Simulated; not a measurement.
# K₂Se: infrared and Raman lines

K₂Se, cubic, space group Fm3̄m (No. 225), with a = 7.451 Å. Zone-centre modes computed with LDA by linear response (a plane-wave cutoff of 1061 eV and 6 × 6 × 6 k-points). Each line is drawn with a width of 12 cm⁻¹, chosen for the plot; the lines are those of transverse modes, and the longitudinal ones of polar modes lie higher.

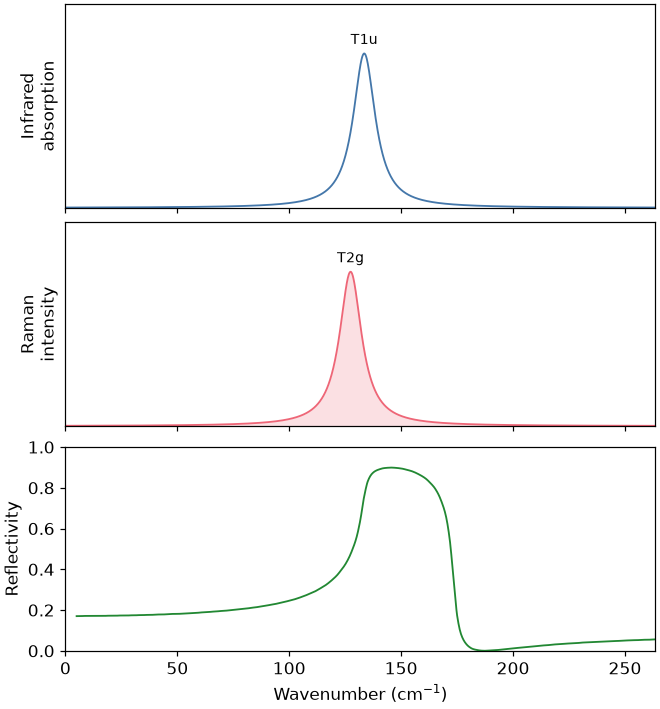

Of the 9 modes at the zone centre three are acoustic. The other 6 lie at two frequencies. Only the T1u mode at 133.5 cm⁻¹ shows in the infrared spectrum. Only the T2g mode at 127.4 cm⁻¹ shows in the Raman spectrum. The crystal has a centre of inversion, so no mode shows in both spectra. The vibrations raise the dielectric constant from 3.43 (electrons alone) to 5.78. By the Lyddane–Sachs–Teller relation the longitudinal partner of the single infrared mode then lies at 173 cm⁻¹. More than 80 % of the light is reflected from about 135 to 165 cm⁻¹: the reststrahlen band. The reflectivity treats each mode as an oscillator whose damping is assumed to be 2 % of its frequency.

```
frequency (cm⁻¹)  modes  symmetry  infrared (strongest = 100)  Raman (strongest = 100)
           127.4      3       T2g                           0                      100
           133.5      3       T1u                         100                        0
```

Measured cost: 2.4 min on 8 threads of Arm Neoverse V1, shared host (DFPT phonons and Raman tensors, LDA, K2Se, 3 atoms, k-mesh 6×6×6, cutoff 1061.2 eV).
